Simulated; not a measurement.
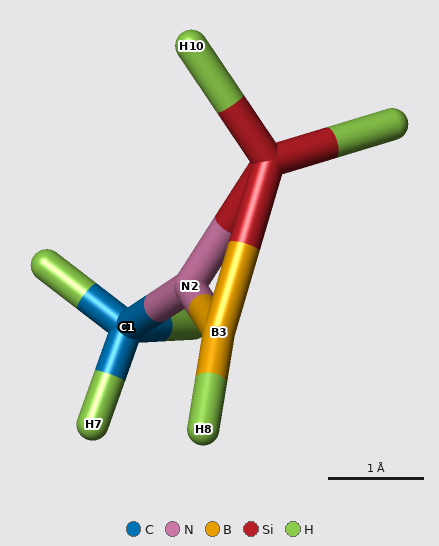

Figure 1. The input geometry (stick view, seen at a tilt; atoms are numbered from 1 in the order of the input).

**CH$_{6}$BNSi: molecular dynamics (part 1 of 2)**

CH$_{6}$BNSi, SMILES CN1B[SiH2]1, computed with UKS PBE/def2-SVP.

The geometry comes from this level: PBE0-D4/def2-TZVP. Figures and captions count atoms from 1; the log counts them from 0 in places.

### Input file
```yaml
crystal:
  periodic: [false, false, false]
  atoms:
    - {symbol: C, position_ang: [0.084423, 1.444319, 0.063587]}
    - {symbol: N, position_ang: [-0.032051, 0.014303, 0.158811]}
    - {symbol: B, position_ang: [-0.339322, -0.943981, 1.095096]}
    - {symbol: Si, position_ang: [0.091999, -1.522780, -0.688298]}
    - {symbol: H, position_ang: [-0.613903, 1.835770, -0.680921]}
    - {symbol: H, position_ang: [1.094437, 1.725624, -0.245990]}
    - {symbol: H, position_ang: [-0.130943, 1.911367, 1.027337]}
    - {symbol: H, position_ang: [-0.641221, -0.946935, 2.245035]}
    - {symbol: H, position_ang: [-0.885936, -1.709503, -1.793383]}
    - {symbol: H, position_ang: [1.455515, -1.859183, -1.178274]}
basis:
  gaussian: {orbitals: def2-SVP}
magnetization: {spin_polarized: true, initial_magnetization: 0}
hamiltonian: {xc: {name: PBE}}
md: {timestep: 0.5 fs, n_steps: 20, ensemble: nve, temperature: 1500, initial_velocities: maxwell_boltzmann, seed: 535}
```

Machine: 2 threads of Arm Neoverse V2, 23 GiB of memory available, shared host.

Run as:
```bash
dft run in.yaml --threads 2 --pin off --events-out ev --progress --plain --max-ram 4352MiB
```

### What the program printed
```
Functional definition: PBE
  name "PBE"
  cite "Perdew, Burke & Ernzerhof, Phys. Rev. Lett. 77, 3865 (1996) doi:10.1103/PhysRevLett.77.3865"
  parent pbe
  parameter kappa = 0.804
  parameter beta = 0.06672455060314922
  exchange = pbe_x(kappa = kappa, mu = beta*pi^2/3)
  correlation = pbe_c(beta = beta)
1028 factors; their error is unknown
mean field evaluation 1: about -11155.4728 eV, gradient 4.3e1 eV
mean field evaluation 2: about -11115.5433 eV, gradient 9.3e1 eV
mean field evaluation 4: about -11164.4842 eV, gradient 8.3e0 eV
mean field evaluation 8: about -11164.8157 eV, gradient 1.2e-1 eV
mean field evaluation 16: about -11164.7550 eV, gradient 5.4e-5 eV
mean field -11164.75496941 eV, -410.2971773832 hartree, gradient 5.4e-5 eV, S^2 0.000000; 0 other end points of the search recorded, 0 dependent functions left out
the calculation of the forces begins
reference -11164.75500550 eV, -410.2971787094 hartree; 19, 19 occupied and 71, 71 virtual orbitals, 1028 factors
md step     0: t =     0.00 fs  T =  1500.0 K  F+E_penalty+E_count = -11164.75496941 eV  E_kin = 1.551120 eV  conserved = -11163.20384942 eV  (29 SCF iters)
these checks for a lower state are left out or cut short: starts, cluster_reference, orbital_swaps, neighbouring_geometries, increment
1028 factors; their error is unknown
mean field -11164.70621742 eV, -410.2953857807 hartree, gradient 1.1e-5 eV, S^2 0.000000; 0 other end points of the search recorded, 0 dependent functions left out
[... from here on the field's lines of each further geometry are left out, up to the last ...]
md step     1: t =     0.50 fs  T =  1453.2 K  F+E_penalty+E_count = -11164.70621742 eV  E_kin = 1.502756 eV  conserved = -11163.20346151 eV  (33 SCF iters)
md step     2: t =     1.00 fs  T =  1333.1 K  F+E_penalty+E_count = -11164.57926466 eV  E_kin = 1.378522 eV  conserved = -11163.20074271 eV  (33 SCF iters)
md step     3: t =     1.50 fs  T =  1182.1 K  F+E_penalty+E_count = -11164.41897470 eV  E_kin = 1.222339 eV  conserved = -11163.19663543 eV  (33 SCF iters)
md step     4: t =     2.00 fs  T =  1058.5 K  F+E_penalty+E_count = -11164.28839324 eV  E_kin = 1.094565 eV  conserved = -11163.19382810 eV  (33 SCF iters)
md step     5: t =     2.50 fs  T =  1001.2 K  F+E_penalty+E_count = -11164.22966688 eV  E_kin = 1.035302 eV  conserved = -11163.19436441 eV  (33 SCF iters)
md step     6: t =     3.00 fs  T =  1003.9 K  F+E_penalty+E_count = -11164.23539247 eV  E_kin = 1.038094 eV  conserved = -11163.19729877 eV  (33 SCF iters)
md step     7: t =     3.50 fs  T =  1026.4 K  F+E_penalty+E_count = -11164.26136195 eV  E_kin = 1.061340 eV  conserved = -11163.20002212 eV  (33 SCF iters)
md step     8: t =     4.00 fs  T =  1027.5 K  F+E_penalty+E_count = -11164.26358156 eV  E_kin = 1.062534 eV  conserved = -11163.20104724 eV  (34 SCF iters)
md step     9: t =     4.50 fs  T =   987.4 K  F+E_penalty+E_count = -11164.22166067 eV  E_kin = 1.021096 eV  conserved = -11163.20056508 eV  (34 SCF iters)
md step    10: t =     5.00 fs  T =   908.0 K  F+E_penalty+E_count = -11164.13832590 eV  E_kin = 0.938935 eV  conserved = -11163.19939090 eV  (34 SCF iters)
md step    11: t =     5.50 fs  T =   802.9 K  F+E_penalty+E_count = -11164.02837599 eV  E_kin = 0.830225 eV  conserved = -11163.19815071 eV  (34 SCF iters)
md step    12: t =     6.00 fs  T =   688.6 K  F+E_penalty+E_count = -11163.90920686 eV  E_kin = 0.712095 eV  conserved = -11163.19711185 eV  (34 SCF iters)
md step    13: t =     6.50 fs  T =   580.2 K  F+E_penalty+E_count = -11163.79625201 eV  E_kin = 0.599945 eV  conserved = -11163.19630656 eV  (34 SCF iters)
md step    14: t =     7.00 fs  T =   489.6 K  F+E_penalty+E_count = -11163.70200289 eV  E_kin = 0.506329 eV  conserved = -11163.19567407 eV  (34 SCF iters)
md step    15: t =     7.50 fs  T =   426.8 K  F+E_penalty+E_count = -11163.63655067 eV  E_kin = 0.441386 eV  conserved = -11163.19516432 eV  (34 SCF iters)
md step    16: t =     8.00 fs  T =   399.6 K  F+E_penalty+E_count = -11163.60805401 eV  E_kin = 0.413249 eV  conserved = -11163.19480464 eV  (35 SCF iters)
md step    17: t =     8.50 fs  T =   413.3 K  F+E_penalty+E_count = -11163.62214107 eV  E_kin = 0.427424 eV  conserved = -11163.19471756 eV  (32 SCF iters)
md step    18: t =     9.00 fs  T =   468.9 K  F+E_penalty+E_count = -11163.68000170 eV  E_kin = 0.484925 eV  conserved = -11163.19507690 eV  (34 SCF iters)
md step    19: t =     9.50 fs  T =   560.7 K  F+E_penalty+E_count = -11163.77583040 eV  E_kin = 0.579807 eV  conserved = -11163.19602296 eV  (34 SCF iters)
the calculation of the forces begins
reference -11163.89496880 eV, -410.2655729435 hartree; 19, 19 occupied and 71, 71 virtual orbitals, 1028 factors
1028 factors; their error is unknown
mean field evaluation 192: about -11163.8949 eV, gradient 1.4e-3 eV
mean field -11163.89493300 eV, -410.2655716280 hartree, gradient 1.8e-5 eV, S^2 0.000000; 1 other end points of the search recorded, 0 dependent functions left out
the calculation of the forces begins
reference -11163.89496880 eV, -410.2655729435 hartree; 19, 19 occupied and 71, 71 virtual orbitals, 1028 factors
md step    20: t =    10.00 fs  T =   674.4 K  F+E_penalty+E_count = -11163.89493300 eV  E_kin = 0.697362 eV  conserved = -11163.19757132 eV  (32 SCF iters)
```

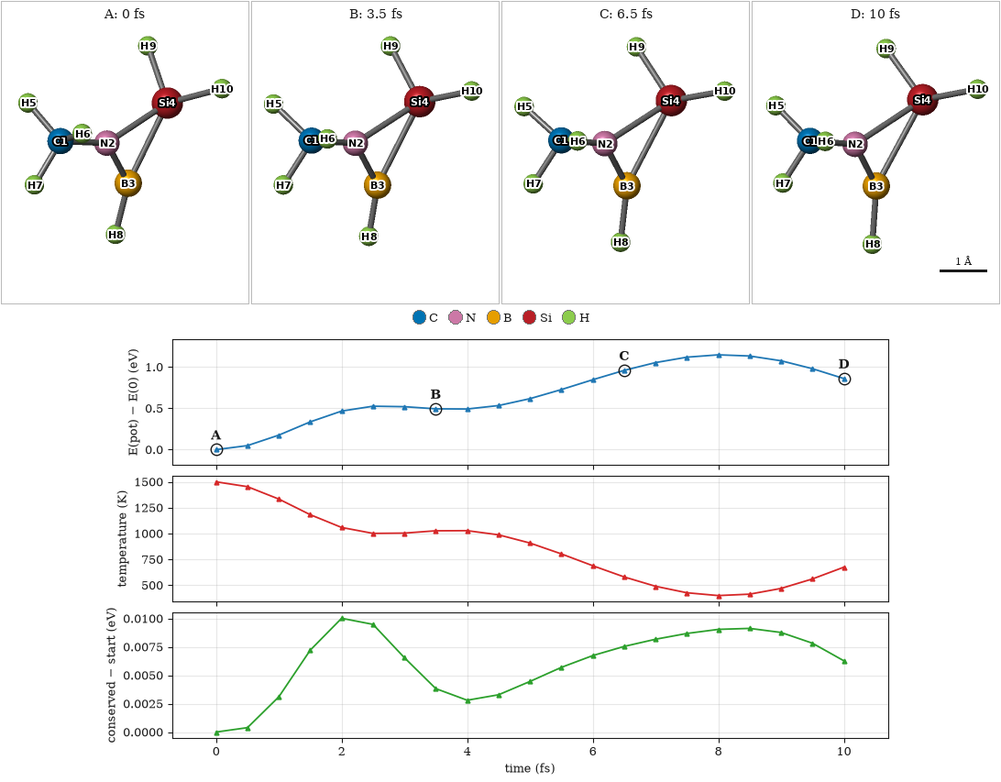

Figure 2. Frames of the molecular dynamics (ball-and-stick, seen at a tilt) above the curves, on which the letters mark them. The trajectory kept here has 21 frames over 10 fs. The temperature starts at 1500 K, ranges from 400 to 1500 K and averages 583 K over the second half. The potential energy ends 0.860 eV above its first value. The conserved quantity stays within 0.01 eV. After an unweighted best fit of the last frame on the first, the root-mean-square displacement is 0.17 Å.

```
Total energy: -11163.89496880 eV, -410.2655729435 hartree
Atom 0 at     0.104649     1.514149     0.060103 Å, force     1.215665     0.214400     1.326206 eV/Å
Atom 1 at    -0.056114     0.079514     0.195184 Å, force     0.537074    -2.299241     0.124501 eV/Å
Atom 2 at    -0.378000    -0.895078     1.168466 Å, force     1.053387     0.498815    -0.722602 eV/Å
Atom 3 at     0.109132    -1.621229    -0.751572 Å, force    -0.060221     1.816299     2.146556 eV/Å
Atom 4 at    -0.629022     1.915209    -0.613598 Å, force    -0.424105     0.427257    -1.372073 eV/Å
Atom 5 at     1.178102     2.020422    -0.089092 Å, force    -1.779961    -1.437983     0.005187 eV/Å
Atom 6 at    -0.283674     1.859565     1.019622 Å, force     0.176365     0.787404     0.719903 eV/Å
Atom 7 at    -0.515097    -1.018439     2.454754 Å, force    -0.040503     0.227329    -1.672497 eV/Å
Atom 8 at    -1.052078    -1.491951    -1.705860 Å, force     0.470675    -0.352128    -0.463331 eV/Å
Atom 9 at     1.610529    -1.847343    -1.179826 Å, force    -1.148376     0.117849    -0.091850 eV/Å
Dipole moment:     0.056007     0.259925    -0.143822 e Å
```

### Trajectory as extended XYZ (Å, eV, eV/Å), 21 frames, from step=0 to step=20
```
10
Properties=species:S:1:pos:R:3:forces:R:3 step=0 time_fs=0.0 energy=-11164.75497 temperature=1500.0
C     0.0844    1.4443    0.0636   -0.0283  -0.3252   0.0325
N    -0.0321    0.0143    0.1588    0.0131   0.7999   0.1442
B    -0.3393   -0.9440    1.0951   -0.0543  -0.2698   0.1432
Si    0.0920   -1.5228   -0.6883    0.0367  -0.7979  -0.3368
H    -0.6139    1.8358   -0.6809   -0.3430   0.2458  -0.3982
H     1.0944    1.7256   -0.2460    0.5183   0.1907  -0.1783
H    -0.1309    1.9114    1.0273   -0.1060   0.2779   0.4835
H    -0.6412   -0.9469    2.2450   -0.1259  -0.0265   0.4733
H    -0.8859   -1.7095   -1.7934   -0.2277  -0.0300  -0.2532
H     1.4555   -1.8592   -1.1783    0.3171  -0.0647  -0.1103
10
Properties=species:S:1:pos:R:3:forces:R:3 step=1 time_fs=0.5 energy=-11164.70622 temperature=1453.2
C     0.0917    1.4465    0.0610   -1.9273  -0.3589   0.4407
N    -0.0336    0.0218    0.1595    0.0247   0.0438   0.3029
B    -0.3432   -0.9434    1.1035    0.2271   0.0218  -0.7551
Si    0.0940   -1.5285   -0.6923   -0.3572  -0.4047   0.0205
H    -0.6353    1.8414   -0.6755    0.0380   0.1037  -0.1600
H     1.0656    1.7355   -0.2215    1.8678   0.5518  -0.6357
H    -0.1485    1.9018    1.0301   -0.0284   0.2649   0.3575
H    -0.6286   -0.9507    2.2415   -0.2417  -0.0303   0.8690
H    -0.9057   -1.6937   -1.7886   -0.1128  -0.0572  -0.2131
H     1.4509   -1.8538   -1.1682    0.5097  -0.1350  -0.2267
10
Properties=species:S:1:pos:R:3:forces:R:3 step=2 time_fs=1.0 energy=-11164.57927 temperature=1333.1
C     0.0985    1.4485    0.0584   -3.9105  -0.4646   0.8897
N    -0.0351    0.0292    0.1602    0.0453  -0.6647   0.4471
B    -0.3469   -0.9428    1.1118    0.4818   0.2945  -1.5828
Si    0.0959   -1.5342   -0.6964   -0.7473  -0.0386   0.3378
H    -0.6566    1.8472   -0.6705    0.4200  -0.0274   0.0516
H     1.0413    1.7467   -0.1986    3.2800   0.9796  -1.0675
H    -0.1662    1.8928    1.0338    0.0658   0.2396   0.1933
H    -0.6166   -0.9546    2.2400   -0.3397  -0.0357   1.2284
H    -0.9258   -1.6781   -1.7844    0.0138  -0.0842  -0.1625
H     1.4475   -1.8487   -1.1586    0.6908  -0.1985  -0.3352
10
Properties=species:S:1:pos:R:3:forces:R:3 step=3 time_fs=1.5 energy=-11164.41898 temperature=1182.1
C     0.1046    1.4505    0.0561   -5.6124  -0.5660   1.2808
N    -0.0365    0.0366    0.1610    0.0727  -1.3167   0.5732
B    -0.3506   -0.9422    1.1197    0.6985   0.5416  -2.2881
Si    0.0978   -1.5399   -0.7004   -1.1140   0.2953   0.6131
H    -0.6770    1.8530   -0.6654    0.7712  -0.1364   0.2161
H     1.0248    1.7602   -0.1782    4.4301   1.3747  -1.3794
H    -0.1837    1.8844    1.0379    0.1712   0.2124   0.0146
H    -0.6053   -0.9586    2.2415   -0.4106  -0.0416   1.5068
H    -0.9458   -1.6626   -1.7806    0.1474  -0.1117  -0.1063
H     1.4458   -1.8442   -1.1499    0.8460  -0.2516  -0.4307
10
Properties=species:S:1:pos:R:3:forces:R:3 step=4 time_fs=2.0 energy=-11164.28839 temperature=1058.5
C     0.1096    1.4524    0.0540   -6.6306  -0.5326   1.5197
N    -0.0380    0.0437    0.1619    0.1031  -1.9088   0.6797
B    -0.3541   -0.9414    1.1271    0.8694   0.7578  -2.8262
Si    0.0996   -1.5457   -0.7043   -1.4376   0.5933   0.8457
H    -0.6954    1.8584   -0.6597    1.0691  -0.2183   0.3244
H     1.0190    1.7770   -0.1611    4.9497   1.5942  -1.4923
H    -0.2008    1.8766    1.0420    0.2809   0.1917  -0.1568
H    -0.5951   -0.9626    2.2466   -0.4481  -0.0462   1.6635
H    -0.9654   -1.6475   -1.7770    0.2829  -0.1399  -0.0494
H     1.4461   -1.8402   -1.1422    0.9612  -0.2911  -0.5084
10
Properties=species:S:1:pos:R:3:forces:R:3 step=5 time_fs=2.5 energy=-11164.22967 temperature=1001.2
C     0.1132    1.4541    0.0522   -6.7455  -0.2591   1.5764
N    -0.0395    0.0505    0.1629    0.1332  -2.4399   0.7664
B    -0.3575   -0.9404    1.1338    0.9923   0.9393  -3.1688
Si    0.1013   -1.5513   -0.7082   -1.7006   0.8533   1.0368
H    -0.7113    1.8633   -0.6533    1.3007  -0.2722   0.3757
H     1.0249    1.7977   -0.1476    4.6423   1.5273  -1.3936
H    -0.2172    1.8692    1.0458    0.3886   0.1827  -0.3042
H    -0.5859   -0.9668    2.2557   -0.4507  -0.0474   1.6719
H    -0.9844   -1.6326   -1.7735    0.4153  -0.1689   0.0042
H     1.4487   -1.8369   -1.1357    1.0242  -0.3151  -0.5650
10
Properties=species:S:1:pos:R:3:forces:R:3 step=6 time_fs=3.0 energy=-11164.23539 temperature=1003.9
C     0.1154    1.4559    0.0507   -6.0628   0.2521   1.5012
N    -0.0409    0.0569    0.1641    0.1612  -2.9077   0.8337
B    -0.3606   -0.9393    1.1399    1.0711   1.0845  -3.3116
Si    0.1028   -1.5569   -0.7120   -1.8907   1.0749   1.1889
H    -0.7241    1.8676   -0.6460    1.4619  -0.2996   0.3738
H     1.0420    1.8220   -0.1375    3.6245   1.1728  -1.1480
H    -0.2327    1.8622    1.0488    0.4897   0.1877  -0.4178
H    -0.5778   -0.9711    2.2688   -0.4223  -0.0434   1.5274
H    -1.0024   -1.6182   -1.7700    0.5401  -0.1986   0.0511
H     1.4538   -1.8344   -1.1305    1.0272  -0.3226  -0.5987
```

Run time: the run behind this (10 atoms in its input) took 41 s of wall time on 2 threads of Arm Neoverse V2. The machine was shared, so the time is rough. The program was a development build.
